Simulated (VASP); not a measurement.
# A VASP study of H3CF (r2SCAN): structure first, properties next, part 4 of 7

Wanted: the relaxed cell of H3CF and its properties. The start is a cell from a database of measured crystal structures.

VASP 6.6.1; r2SCAN; plane waves and PAW (H, C, F).

So far, gap on the k-mesh (eV): step 2 (relaxing cell and atoms (r2SCAN)) 7.68; step 3 (second relaxation) 7.68.

## Step 6: Total and projected DOS (r2SCAN)

Here the states are counted by energy and projected on the atoms. The mesh is finer than in the run before.

Contents of INCAR:

```
SYSTEM = H3CF
PREC = Accurate
ENCUT = 520
EDIFF = 1E-06
NELM = 100
ISMEAR = -5
SIGMA = 0.05
LREAL = .FALSE.
ALGO = Normal
METAGGA = R2SCAN
LASPH = .TRUE.
NBANDS = 72
LORBIT = 11
LWAVE = .FALSE.
LCHARG = .FALSE.
KPAR = 8
NEDOS = 2001
```

Contents of POSCAR:

```
H3CF
1.0
    3.8931675203      0.0000000000      0.0017618709
    0.0000000000      7.3870601322      0.0000000000
   -2.5915520891      0.0000000000      6.1850651272
H C F
12 4 4
Direct
    0.1560159620      0.6734266924      0.3526594678
    0.8439840380      0.1734266924      0.1473405322
    0.8439840380      0.3265733076      0.6473405322
    0.1560159620      0.8265733076      0.8526594678
    0.8833037790      0.6010790024      0.0815406642
    0.1166962210      0.1010790024      0.4184593358
    0.1166962210      0.3989209976      0.9184593358
    0.8833037790      0.8989209976      0.5815406642
    0.7271121073      0.5534600383      0.2954204182
    0.2728878927      0.0534600383      0.2045795818
    0.2728878927      0.4465399617      0.7045795818
    0.7271121073      0.9465399617      0.7954204182
    0.8765492596      0.6482246014      0.2337639533
    0.1234507404      0.1482246014      0.2662360467
    0.1234507404      0.3517753986      0.7662360467
    0.8765492596      0.8517753986      0.7337639533
    0.6795929171      0.8151008828      0.1915790638
    0.3204070829      0.3151008828      0.3084209362
    0.3204070829      0.1848991172      0.8084209362
    0.6795929171      0.6848991172      0.6915790638
```

Contents of KPOINTS:

```
Automatic mesh
0
Gamma
9 5 6
0 0 0
```

The projector-augmented-wave data sets are H, C and F (PBE family, release 64).

The run is started by

```console
$ mpirun -np 8 vasp_std
```

Log:

```text
[... set-up lines as in an earlier step ...]
 entering main loop
       N       E                     dE             d eps       ncg     rms          rms(c)
DAV:   1     0.201635955766E+03    0.20164E+03   -0.25991E+04 12096   0.709E+02
DAV:   2    -0.110880186357E+03   -0.31252E+03   -0.29966E+03 14560   0.191E+02
DAV:   3    -0.126713530495E+03   -0.15833E+02   -0.15664E+02 14408   0.384E+01
DAV:   4    -0.126823341455E+03   -0.10981E+00   -0.10978E+00 14000   0.370E+00
DAV:   5    -0.126823974995E+03   -0.63354E-03   -0.63353E-03 14072   0.278E-01    0.158E+01
DAV:   6    -0.106510743712E+03    0.20313E+02   -0.18383E+00 12832   0.576E+00    0.921E+00
DAV:   7    -0.105567609910E+03    0.94313E+00   -0.28222E+00 14032   0.586E+00    0.366E+00
DAV:   8    -0.105478089527E+03    0.89520E-01   -0.13669E-01 13760   0.220E+00    0.177E+00
DAV:   9    -0.105494842342E+03   -0.16753E-01   -0.10217E-01 13072   0.148E+00    0.494E-01
DAV:  10    -0.105491882047E+03    0.29603E-02   -0.91261E-03 13952   0.645E-01    0.150E-01
DAV:  11    -0.105493948975E+03   -0.20669E-02   -0.51708E-03 13208   0.270E-01    0.139E-01
DAV:  12    -0.105493749693E+03    0.19928E-03   -0.52963E-04 14272   0.149E-01    0.198E-02
DAV:  13    -0.105493795764E+03   -0.46071E-04   -0.16363E-04 13240   0.455E-02    0.854E-03
DAV:  14    -0.105493798888E+03   -0.31239E-05   -0.28391E-06 14056   0.732E-03    0.643E-03
DAV:  15    -0.105493798697E+03    0.19117E-06   -0.25634E-06 13408   0.785E-03
   1 F= -.10549380E+03 E0= -.10549380E+03  d E =0.000000E+00
```

Wall time 9 min (8 MPI ranks of AMD EPYC 7R43, shared host); peak memory 6.4 GiB; 71 min of CPU time.

OUTCAR, selected parts (step 6):

```text
   k-points           NKPTS =     84   k-points in BZ     NKDIM =     84   number of bands    NBANDS=     72

   NELECT =      56.0000    total number of electrons

 E-fermi :  -4.0844

 k-point     2 :       0.1111    0.0000   -0.0000
  band No.  band energies     occupation
    ...
     24      -4.6127      2.00000
     25      -4.5448      2.00000
     26      -4.3409      2.00000
     27      -4.2226      2.00000
     28      -4.1350      2.00000
     29       3.6374      0.00000
     30       4.1729      0.00000
     31       4.3860      0.00000
     32       6.2685      0.00000
     33       6.8683      0.00000
    ...

  Total       -0.0265814      0.0103849     -0.0499807      0.0000000      0.0000000      0.0454598
  in kB       -0.2393796      0.0935214     -0.4501023      0.0000000      0.0000000      0.4093900
  external PRESSURE =      -0.1986535 kB  Pullay stress =       0.0000000 kB

 POSITION                                       TOTAL-FORCE (eV/Angst)
 -----------------------------------------------------------------------------------
     -0.30654      4.97464      2.18150         0.001093      0.002817      0.003957
      2.90393      1.28111      0.91280        -0.001093      0.002817     -0.003957
      1.60815      2.41242      4.00533        -0.001093     -0.002817     -0.003957
     -1.60232      6.10595      5.27403         0.001093     -0.002817      0.003957
      3.22753      4.44021      0.50589        -0.001675      0.004201     -0.002872
     -0.63014      0.74668      2.58840         0.001675      0.004201      0.002872
     -1.92592      2.94685      5.68094         0.001675     -0.004201      0.002872
      1.93176      6.64038      3.59842        -0.001675     -0.004201     -0.002872
      2.06517      4.08844      1.82848         0.001342      0.000116      0.004641
      0.53222      0.39491      1.26582        -0.001342      0.000116     -0.004641
     -0.76356      3.29862      4.35835        -0.001342     -0.000116     -0.004641
      0.76940      6.99215      4.92101         0.001342     -0.000116      0.004641
      2.80674      4.78847      1.44739         0.006576     -0.001938     -0.003623
     -0.20935      1.09494      1.64690        -0.006576     -0.001938      0.003623
     -1.50513      2.59859      4.73944        -0.006576      0.001938      0.003623
      1.51097      6.29212      4.53992         0.006576      0.001938     -0.003623
      2.14928      6.02120      1.18613        -0.002595     -0.000438      0.004710
      0.44811      2.32767      1.90817         0.002595     -0.000438     -0.004710
     -0.84767      1.36586      5.00070         0.002595      0.000438     -0.004710
      0.85351      5.05939      4.27866        -0.002595      0.000438      0.004710
 -----------------------------------------------------------------------------------
    total drift:                               -0.000000     -0.000000      0.000000

  FREE ENERGIE OF THE ION-ELECTRON SYSTEM (eV)
  ---------------------------------------------------
  free  energy   TOTEN  =      -105.4937986967 eV

  energy  without entropy=     -105.4937986967  energy(sigma->0) =     -105.49379870

[... 10 parts as in an earlier step ...]

[... 6 further parts left out ...]
```

This step gave:

- irreducible k-points: 84
- free energy (TOTEN): -105.4938 eV
- Fermi energy: -4.084 eV
- pressure: -0.01987 GPa
- conduction bottom at k: 0.2222, 0, 0
- least direct gap at k: 0.1111, 0, 0
- gap on the k-mesh: 7.696 eV
- least direct gap on the k-mesh: 7.772 eV

The density of states has structure finer than the step of the table below, so its rows give means over 1 eV, whole bins alone (the curve runs from -12.0 to 10.8 eV). Peaks (eV: height): total -10.0: 25.2, -3.7: 23.6, -0.6: 23.8, -0.4: 25.3; F p -9.9: 2.37, -3.7: 8.60, -0.6: 11.0, -0.4: 12.0; C p -3.7: 4.84, -0.4: 3.16, 8.5: 0.846; H s -10.0: 5.27, -3.7: 3.65, -0.6: 4.23, -0.4: 4.50; H p -9.9: 0.550, -3.7: 0.301, -0.4: 0.241, 10.6: 0.271.

States under -12.0 eV and over 10.8 eV are left out. Density of states against energy, zero at the valence-band top; means over each step; values in states/eV/cell:

```
energy (eV)  total    F p     C p     H s     H p      C s      F s
        -11      0      0       0       0       0        0        0
        -10   7.99  0.754  0.0335    1.67   0.171     3.04    0.421
         -9      0      0       0       0       0        0        0
         -8      0      0       0       0       0        0        0
         -7      0      0       0       0       0        0        0
         -6      0      0       0       0       0        0        0
         -5   4.35   1.69   0.756   0.536  0.0347  0.00733   0.0235
         -4   17.7   6.76    3.45    2.49   0.201   0.0649   0.0831
         -3   2.00  0.684   0.436   0.340  0.0280  0.00242  0.00215
         -2      0      0       0       0       0        0        0
         -1   7.78   3.62   0.873    1.36  0.0610  0.00571  0.00381
          0   8.22   3.90    1.05    1.47  0.0813  0.00457  0.00294
          1      0      0       0       0       0        0        0
          2      0      0       0       0       0        0        0
          3      0      0       0       0       0        0        0
          4      0      0       0       0       0        0        0
          5      0      0       0       0       0        0        0
          6      0      0       0       0       0        0        0
          7      0      0       0       0       0        0        0
          8   2.59  0.125   0.342  0.0105   0.101    0.133    0.117
          9   3.36  0.234   0.503  0.0230   0.133    0.130    0.129
         10   3.15  0.245   0.405  0.0538   0.127    0.152   0.0645
```

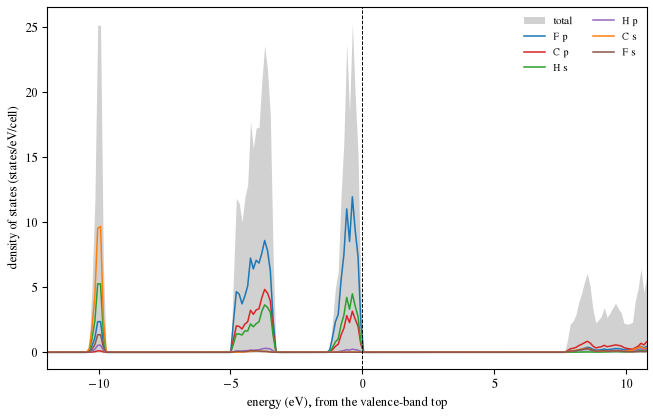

Density of states, plotted against energy.

The gap on this mesh is 7.70 eV. In the top eV of the valence band the largest shares in the PAW spheres are F p 47 %, H s 18 % and C p 12 %. The rest lies in smaller channels or between the spheres.

(Continued in part 5 of 7.)

[Lines on the potential files, build, host, timing and source positions are cut from VASP's logs without a mark.]

[Logs are printed without paths, hosts, clocks, repeated set-up lines and the standing remarks that a program may print on its own settings, such as how far it seeks lower states.]

[Hosts, paths, dates, database ids (printed as entryN), source tags and the programs' standing remarks are cut or masked in the printed files.]

[A measured line is paired with the nearest computed mode of its activity, which favours agreement.]

[In band tables of VASP the shares of atoms and orbitals are scaled to a sum of 1 inside the atoms' spheres.]
